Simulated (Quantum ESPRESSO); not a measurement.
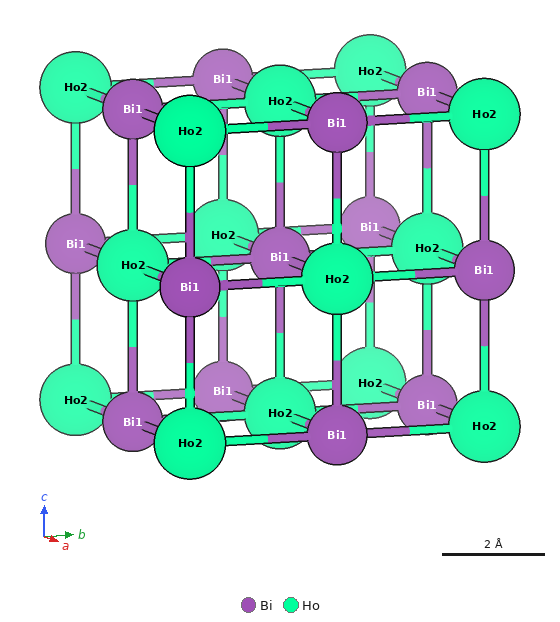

Figure 1. The input geometry (ball-and-stick view of the cell 4 times as large as that of the calculation, set on its symmetry axes, seen slightly off an axis; atoms are numbered from 1 in the order of the input). An atom can appear more than once, as a periodic image. Near neighbours in the periodic cell (some may lie outside the picture): Bi has 6 Ho at 3.11 Å; Ho has 6 Bi at 3.11 Å.

Band-structure run, with input and output: HoBi (part 1 of 2)

The run: band-structure run of HoBi (Fm-3m, 2 atoms in the cell). Method and program: Kohn-Sham DFT of a periodic cell, PBEsol, SSSP 1.3 efficiency PBE, spin-polarised (Quantum ESPRESSO 7.5).

The structure derives from an entry of the Crystallography Open Database.

### Input file
```
&CONTROL
  calculation = 'scf'
  prefix = 'pwscf'
  outdir = './tmp'
  pseudo_dir = './pseudo'
  tprnfor = .true.
  tstress = .true.
  disk_io = 'low'
/
&SYSTEM
  ibrav = 0
  nat = 2
  ntyp = 2
  ecutwfc = 55
  ecutrho = 440
  nbnd = 29
  input_dft = 'pbesol'
  occupations = 'smearing'
  smearing = 'fd'
  degauss = 0.00367493
  nspin = 2
  starting_magnetization(1) = 0
  starting_magnetization(2) = 0.1905
/
&ELECTRONS
  conv_thr = 4d-10
  electron_maxstep = 120
  mixing_beta = 0.3
/
ATOMIC_SPECIES
Bi   208.9804 Bi_pbe_v1.uspp.F.UPF
Ho   164.9303 Ho.paw.z_21.atompaw.wentzcovitch.v1.2.upf
CELL_PARAMETERS angstrom
   0.0000000000    3.1140000000    3.1140000000
   3.1140000000    0.0000000000    3.1140000000
   3.1140000000    3.1140000000    0.0000000000
ATOMIC_POSITIONS crystal
Bi     0.5000000000    0.5000000000    0.5000000000
Ho     0.0000000000    0.0000000000    0.0000000000
K_POINTS automatic
7 7 7 0 0 0
```

### File bands.in
```
&CONTROL
  calculation = 'bands'
  prefix = 'pwscf'
  outdir = './tmp'
  pseudo_dir = './pseudo'
  disk_io = 'low'
  verbosity = 'high'
/
&SYSTEM
  ibrav = 0
  nat = 2
  ntyp = 2
  ecutwfc = 55
  ecutrho = 440
  nbnd = 29
  input_dft = 'pbesol'
  occupations = 'smearing'
  smearing = 'fd'
  degauss = 0.00367493
  nspin = 2
  starting_magnetization(1) = 0
  starting_magnetization(2) = 0.1905
/
&ELECTRONS
  conv_thr = 1d-08
  electron_maxstep = 120
  mixing_beta = 0.3
  diago_full_acc = .true.
  startingwfc = 'random'
/
ATOMIC_SPECIES
Bi   208.9804 Bi_pbe_v1.uspp.F.UPF
Ho   164.9303 Ho.paw.z_21.atompaw.wentzcovitch.v1.2.upf
CELL_PARAMETERS angstrom
   0.0000000000    3.1140000000    3.1140000000
   3.1140000000    0.0000000000    3.1140000000
   3.1140000000    3.1140000000    0.0000000000
ATOMIC_POSITIONS crystal
Bi     0.5000000000    0.5000000000    0.5000000000
Ho     0.0000000000    0.0000000000    0.0000000000
K_POINTS crystal
60
 0.0000000000  0.0000000000  0.0000000000 1
 0.0625000000  0.0000000000  0.0625000000 1
 0.1250000000  0.0000000000  0.1250000000 1
 0.1875000000  0.0000000000  0.1875000000 1
 0.2500000000  0.0000000000  0.2500000000 1
 0.3125000000  0.0000000000  0.3125000000 1
 0.3750000000  0.0000000000  0.3750000000 1
 0.4375000000  0.0000000000  0.4375000000 1
 0.5000000000  0.0000000000  0.5000000000 1
 0.5000000000  0.0625000000  0.5625000000 1
 0.5000000000  0.1250000000  0.6250000000 1
 0.5000000000  0.1875000000  0.6875000000 1
 0.5000000000  0.2500000000  0.7500000000 1
 0.4375000000  0.3125000000  0.7500000000 1
 0.3750000000  0.3750000000  0.7500000000 1
 0.3375000000  0.3375000000  0.6750000000 1
 0.3000000000  0.3000000000  0.6000000000 1
 0.2625000000  0.2625000000  0.5250000000 1
 0.2250000000  0.2250000000  0.4500000000 1
 0.1875000000  0.1875000000  0.3750000000 1
 0.1500000000  0.1500000000  0.3000000000 1
 0.1125000000  0.1125000000  0.2250000000 1
 0.0750000000  0.0750000000  0.1500000000 1
 0.0375000000  0.0375000000  0.0750000000 1
 0.0000000000  0.0000000000  0.0000000000 1
 0.0625000000  0.0625000000  0.0625000000 1
 0.1250000000  0.1250000000  0.1250000000 1
 0.1875000000  0.1875000000  0.1875000000 1
 0.2500000000  0.2500000000  0.2500000000 1
 0.3125000000  0.3125000000  0.3125000000 1
 0.3750000000  0.3750000000  0.3750000000 1
 0.4375000000  0.4375000000  0.4375000000 1
 0.5000000000  0.5000000000  0.5000000000 1
 0.5250000000  0.4500000000  0.5250000000 1
 0.5500000000  0.4000000000  0.5500000000 1
 0.5750000000  0.3500000000  0.5750000000 1
 0.6000000000  0.3000000000  0.6000000000 1
 0.6250000000  0.2500000000  0.6250000000 1
 0.5833333333  0.2500000000  0.6666666667 1
 0.5416666667  0.2500000000  0.7083333333 1
 0.5000000000  0.2500000000  0.7500000000 1
 0.5000000000  0.2857142857  0.7142857143 1
 0.5000000000  0.3214285714  0.6785714286 1
 0.5000000000  0.3571428571  0.6428571429 1
 0.5000000000  0.3928571429  0.6071428571 1
 0.5000000000  0.4285714286  0.5714285714 1
 0.5000000000  0.4642857143  0.5357142857 1
 0.5000000000  0.5000000000  0.5000000000 1
 0.4821428571  0.4821428571  0.5357142857 1
 0.4642857143  0.4642857143  0.5714285714 1
 0.4464285714  0.4464285714  0.6071428571 1
 0.4285714286  0.4285714286  0.6428571429 1
 0.4107142857  0.4107142857  0.6785714286 1
 0.3928571429  0.3928571429  0.7142857143 1
 0.3750000000  0.3750000000  0.7500000000 1
 0.6250000000  0.2500000000  0.6250000000 1
 0.5937500000  0.1875000000  0.5937500000 1
 0.5625000000  0.1250000000  0.5625000000 1
 0.5312500000  0.0625000000  0.5312500000 1
 0.5000000000  0.0000000000  0.5000000000 1
```

Run on 2 threads of Arm Neoverse V2, 24 GiB of memory available, shared host.

Launch command:
```bash
OMP_NUM_THREADS=1 mpirun -n 2 pw.x -nk 2 -in pw.in > pw.out
OMP_NUM_THREADS=1 mpirun -n 2 pw.x -nk 2 -in bands.in > bands.out
```

### Output
```
This program is part of the open-source Quantum ESPRESSO suite
     for quantum simulation of materials; please cite
         "P. Giannozzi et al., J. Phys.:Condens. Matter 21 395502 (2009);
         "P. Giannozzi et al., J. Phys.:Condens. Matter 29 465901 (2017);
         "P. Giannozzi et al., J. Chem. Phys. 152 154105 (2020);
          URL
     in publications or presentations arising from this work. More details at

     file Ho.paw.z_21.atompaw.wentzcovitch.v1.2.upf: wavefunction(s)  6S 0P 5D 0D 4F 0F renormalized

     IMPORTANT: XC functional enforced from input :
     Exchange-correlation= PBESOL
                           (   1   4  10   8   0   0   0)
     Any further DFT definition will be discarded
     Please, verify this is what you really want

     Message from routine setup:
     using ibrav=0 with symmetry is DISCOURAGED, use correct ibrav instead

     K-points division:     npool     =       2
     Subspace diagonalization in iterative solution of the eigenvalue problem:
     a serial algorithm will be used

     G-vector sticks info
     --------------------
     sticks:   dense  smooth     PW     G-vecs:    dense   smooth      PW
     Sum        2095    1045    313                63375    22371    3695

     Using Slab Decomposition

     bravais-lattice index     =            0
     lattice parameter (alat)  =       8.3221  a.u.
     unit-cell volume          =     407.5514 (a.u.)^3
     number of atoms/cell      =            2
     number of atomic types    =            2
     number of electrons       =        36.00
     number of Kohn-Sham states=           29
     kinetic-energy cutoff     =      55.0000  Ry
     charge density cutoff     =     440.0000  Ry
     scf convergence threshold =      4.0E-10
     mixing beta               =       0.3000
     number of iterations used =            8  plain     mixing
     Exchange-correlation= PBESOL
                           (   1   4  10   8   0   0   0)

     celldm(1)=   8.322091  celldm(2)=   0.000000  celldm(3)=   0.000000
     celldm(4)=   0.000000  celldm(5)=   0.000000  celldm(6)=   0.000000

     crystal axes: (cart. coord. in units of alat)
               a(1) = (   0.000000   0.707107   0.707107 )
               a(2) = (   0.707107   0.000000   0.707107 )
               a(3) = (   0.707107   0.707107   0.000000 )

     reciprocal axes: (cart. coord. in units 2 pi/alat)
               b(1) = ( -0.707107  0.707107  0.707107 )
               b(2) = (  0.707107 -0.707107  0.707107 )
               b(3) = (  0.707107  0.707107 -0.707107 )

     PseudoPot. # 1 for Bi read from file:
     Bi_pbe_v1.uspp.F.UPF
     Pseudo is Ultrasoft + core correction, Zval = 15.0
     Generated by new atomic code, or converted to UPF format
     Using radial grid of  899 points,  6 beta functions with:
                l(1) =   0
                l(2) =   0
                l(3) =   1
                l(4) =   1
                l(5) =   2
                l(6) =   2
     Q(r) pseudized with  6 coefficients,  rinner =    1.000   1.000   1.000
                                                       1.000   1.000

     PseudoPot. # 2 for Ho read from file:
     Ho.paw.z_21.atompaw.wentzcovitch.v1.2.upf
     Pseudo is Projector augmented-wave + core cor, Zval = 21.0
     Generated using ATOMPAW code
     Shape of augmentation charge: BESSEL
     Using radial grid of 1114 points,  8 beta functions with:
                l(1) =   0
                l(2) =   0
                l(3) =   1
                l(4) =   1
                l(5) =   2
                l(6) =   2
                l(7) =   3
                l(8) =   3
     Q(r) pseudized with 0 coefficients

     atomic species   valence    mass     pseudopotential
     Bi               15.00   208.98040     Bi( 1.00)
     Ho               21.00   164.93030     Ho( 1.00)

     Starting magnetic structure
     atomic species   magnetization
     Bi              0.000
     Ho              0.191

     48 Sym. Ops., with inversion, found

   Cartesian axes

     site n.     atom                  positions (alat units)
         1        Bi     tau(   1) = (   0.7071068   0.7071068   0.7071068  )
         2        Ho     tau(   2) = (   0.0000000   0.0000000   0.0000000  )

     number of k points=    20  Fermi-Dirac smearing, width (Ry)=  0.0037
                       cart. coord. in units 2pi/alat
        k(    1) = (   0.0000000   0.0000000   0.0000000), wk =   0.0029155
        k(    2) = (   0.1010153   0.1010153  -0.1010153), wk =   0.0233236
        k(    3) = (   0.2020305   0.2020305  -0.2020305), wk =   0.0233236
        k(    4) = (   0.3030458   0.3030458  -0.3030458), wk =   0.0233236
        k(    5) = (   0.2020305  -0.0000000   0.0000000), wk =   0.0174927
        k(    6) = (   0.3030458   0.1010153  -0.1010153), wk =   0.0699708
        k(    7) = (   0.4040610   0.2020305  -0.2020305), wk =   0.0699708
        k(    8) = (  -0.2020305  -0.4040610   0.4040610), wk =   0.0699708
        k(    9) = (  -0.1010153  -0.3030458   0.3030458), wk =   0.0699708
        k(   10) = (  -0.0000000  -0.2020305   0.2020305), wk =   0.0349854
        k(   11) = (   0.4040610  -0.0000000   0.0000000), wk =   0.0174927
        k(   12) = (   0.5050763   0.1010153  -0.1010153), wk =   0.0699708
        k(   13) = (  -0.1010153  -0.5050763   0.5050763), wk =   0.0699708
        k(   14) = (   0.0000000  -0.4040610   0.4040610), wk =   0.0349854
        k(   15) = (   0.6060915  -0.0000000   0.0000000), wk =   0.0174927
        k(   16) = (  -0.0000000  -0.6060915   0.6060915), wk =   0.0349854
        k(   17) = (   0.4040610   0.2020305   0.0000000), wk =   0.0699708
        k(   18) = (  -0.2020305  -0.4040610   0.6060915), wk =   0.1399417
        k(   19) = (  -0.1010153  -0.5050763   0.7071068), wk =   0.0699708
        k(   20) = (   0.0000000  -0.4040610   0.6060915), wk =   0.0699708

     Dense  grid:    63375 G-vectors     FFT dimensions: (  60,  60,  60)

     Smooth grid:    22371 G-vectors     FFT dimensions: (  40,  40,  40)

     Check: negative core charge=   -0.000002
     Generating pointlists ...
     new r_m :   0.2917 (alat units)  2.4274 (a.u.) for type    1
     new r_m :   0.2917 (alat units)  2.4274 (a.u.) for type    2

     Initial potential from superposition of free atoms

     starting charge      34.9957, renormalised to      36.0000

     negative rho (up, down):  2.142E-02 2.150E-02
     Starting wfcs are   41 randomized atomic wfcs
     Checking if some PAW data can be deallocated...

     Self-consistent Calculation

     iteration #  1     ecut=    55.00 Ry     beta= 0.30
     Davidson diagonalization with overlap
     ethr =  1.00E-02,  avg # of iterations =  6.0

     negative rho (up, down):  2.182E-02 2.195E-02

     total energy              =   -1003.15726214 Ry
     estimated scf accuracy    <       6.22811883 Ry

     total magnetization       =     6.55 Bohr mag/cell
     absolute magnetization    =     6.60 Bohr mag/cell

     iteration #  2     ecut=    55.00 Ry     beta= 0.30
     Davidson diagonalization with overlap
     ethr =  1.00E-02,  avg # of iterations =  2.0

     negative rho (up, down):  2.146E-02 2.156E-02

     total energy              =   -1006.13440128 Ry
     estimated scf accuracy    <      15.46439593 Ry

     total magnetization       =     0.28 Bohr mag/cell
     absolute magnetization    =     0.29 Bohr mag/cell

     iteration #  3     ecut=    55.00 Ry     beta= 0.30
     Davidson diagonalization with overlap
     ethr =  1.00E-02,  avg # of iterations =  2.0

     negative rho (up, down):  2.119E-02 2.127E-02

     total energy              =   -1003.74132489 Ry
     estimated scf accuracy    <       6.27678372 Ry

     total magnetization       =     0.58 Bohr mag/cell
     absolute magnetization    =     0.61 Bohr mag/cell

     iteration #  4     ecut=    55.00 Ry     beta= 0.30
     Davidson diagonalization with overlap
     ethr =  1.00E-02,  avg # of iterations =  2.0

     negative rho (up, down):  2.112E-02 2.121E-02

     total energy              =   -1011.94637277 Ry
     estimated scf accuracy    <      58.43621510 Ry

     total magnetization       =     0.91 Bohr mag/cell
     absolute magnetization    =     0.92 Bohr mag/cell

     iteration #  5     ecut=    55.00 Ry     beta= 0.30
     Davidson diagonalization with overlap
     ethr =  1.00E-02,  avg # of iterations =  1.1

     negative rho (up, down):  2.096E-02 2.105E-02

     total energy              =   -1022.64172860 Ry
     estimated scf accuracy    <      64.90283438 Ry

     total magnetization       =     0.74 Bohr mag/cell
     absolute magnetization    =     0.75 Bohr mag/cell

     iteration #  6     ecut=    55.00 Ry     beta= 0.30
     Davidson diagonalization with overlap
     ethr =  1.00E-02,  avg # of iterations =  5.1

     negative rho (up, down):  2.114E-02 2.117E-02

     total energy              =   -1025.52544672 Ry
     estimated scf accuracy    <      85.32123426 Ry

     total magnetization       =     0.60 Bohr mag/cell
     absolute magnetization    =     0.60 Bohr mag/cell

     iteration #  7     ecut=    55.00 Ry     beta= 0.30
     Davidson diagonalization with overlap
     ethr =  1.00E-02,  avg # of iterations =  1.4

     negative rho (up, down):  5.021E-01 6.928E-02

     total energy              =   -1093.17995306 Ry
     estimated scf accuracy    <      88.03940515 Ry

     total magnetization       =     0.52 Bohr mag/cell
     absolute magnetization    =     0.52 Bohr mag/cell

     iteration #  8     ecut=    55.00 Ry     beta= 0.30
     Davidson diagonalization with overlap
     ethr =  1.00E-02,  avg # of iterations =  3.0

     negative rho (up, down):  5.024E-01 6.945E-02

     total energy              =   -1095.02301920 Ry
     estimated scf accuracy    <     154.34971978 Ry

     total magnetization       =    -0.37 Bohr mag/cell
     absolute magnetization    =     0.49 Bohr mag/cell

     iteration #  9     ecut=    55.00 Ry     beta= 0.30
     Davidson diagonalization with overlap
     ethr =  1.00E-02,  avg # of iterations =  1.1

     negative rho (up, down):  5.580E-01 8.600E-02

     total energy              =   -1108.00058597 Ry
     estimated scf accuracy    <     153.36211168 Ry

     total magnetization       =    -0.37 Bohr mag/cell
     absolute magnetization    =     0.50 Bohr mag/cell

     iteration # 10     ecut=    55.00 Ry     beta= 0.30
     Davidson diagonalization with overlap
     ethr =  1.00E-02,  avg # of iterations =  1.2

     negative rho (up, down):  6.855E-01 1.119E-01

     total energy              =   -1112.95881728 Ry
     estimated scf accuracy    <     169.62797049 Ry

     total magnetization       =    -0.34 Bohr mag/cell
     absolute magnetization    =     0.48 Bohr mag/cell

[... 71 further cycles ...]
     iteration # 82     ecut=    55.00 Ry     beta= 0.30
     Davidson diagonalization with overlap
     ethr =  1.64E-07,  avg # of iterations =  1.0

     negative rho (up, down):  2.271E-02 2.272E-02

     total energy              =   -1006.23628257 Ry
     estimated scf accuracy    <       0.00002199 Ry

     total magnetization       =    -0.19 Bohr mag/cell
     absolute magnetization    =     0.43 Bohr mag/cell

     iteration # 83     ecut=    55.00 Ry     beta= 0.30
     Davidson diagonalization with overlap
     ethr =  6.11E-08,  avg # of iterations =  1.0

     negative rho (up, down):  2.271E-02 2.272E-02

     total energy              =   -1006.23628813 Ry
     estimated scf accuracy    <       0.00001370 Ry

     total magnetization       =    -0.19 Bohr mag/cell
     absolute magnetization    =     0.42 Bohr mag/cell

     iteration # 84     ecut=    55.00 Ry     beta= 0.30
     Davidson diagonalization with overlap
     ethr =  3.80E-08,  avg # of iterations =  1.0

     negative rho (up, down):  2.271E-02 2.272E-02

     total energy              =   -1006.23625884 Ry
     estimated scf accuracy    <       0.00005416 Ry

     total magnetization       =    -0.16 Bohr mag/cell
     absolute magnetization    =     0.41 Bohr mag/cell

     iteration # 85     ecut=    55.00 Ry     beta= 0.30
     Davidson diagonalization with overlap
     ethr =  3.80E-08,  avg # of iterations =  1.0

     negative rho (up, down):  2.271E-02 2.272E-02

     total energy              =   -1006.23626953 Ry
     estimated scf accuracy    <       0.00000152 Ry

     total magnetization       =    -0.16 Bohr mag/cell
     absolute magnetization    =     0.41 Bohr mag/cell

     iteration # 86     ecut=    55.00 Ry     beta= 0.30
     Davidson diagonalization with overlap
     ethr =  4.21E-09,  avg # of iterations =  1.6

     negative rho (up, down):  2.271E-02 2.272E-02

     total energy              =   -1006.23627175 Ry
     estimated scf accuracy    <       0.00000262 Ry

     total magnetization       =    -0.16 Bohr mag/cell
     absolute magnetization    =     0.41 Bohr mag/cell

     iteration # 87     ecut=    55.00 Ry     beta= 0.30
     Davidson diagonalization with overlap
     ethr =  4.21E-09,  avg # of iterations =  1.7

     negative rho (up, down):  2.271E-02 2.272E-02

     total energy              =   -1006.23627233 Ry
     estimated scf accuracy    <       0.00000156 Ry

     total magnetization       =    -0.16 Bohr mag/cell
     absolute magnetization    =     0.41 Bohr mag/cell

     iteration # 88     ecut=    55.00 Ry     beta= 0.30
     Davidson diagonalization with overlap
     ethr =  4.21E-09,  avg # of iterations =  1.0

     negative rho (up, down):  2.271E-02 2.272E-02

     total energy              =   -1006.23627245 Ry
     estimated scf accuracy    <          7.6E-09 Ry

     total magnetization       =    -0.16 Bohr mag/cell
     absolute magnetization    =     0.41 Bohr mag/cell
```

The PBEsol band structure behind this (2 atoms in its input) took 7.8 min on 2 MPI ranks of Arm Neoverse V2. The machine was shared, so the time is rough.
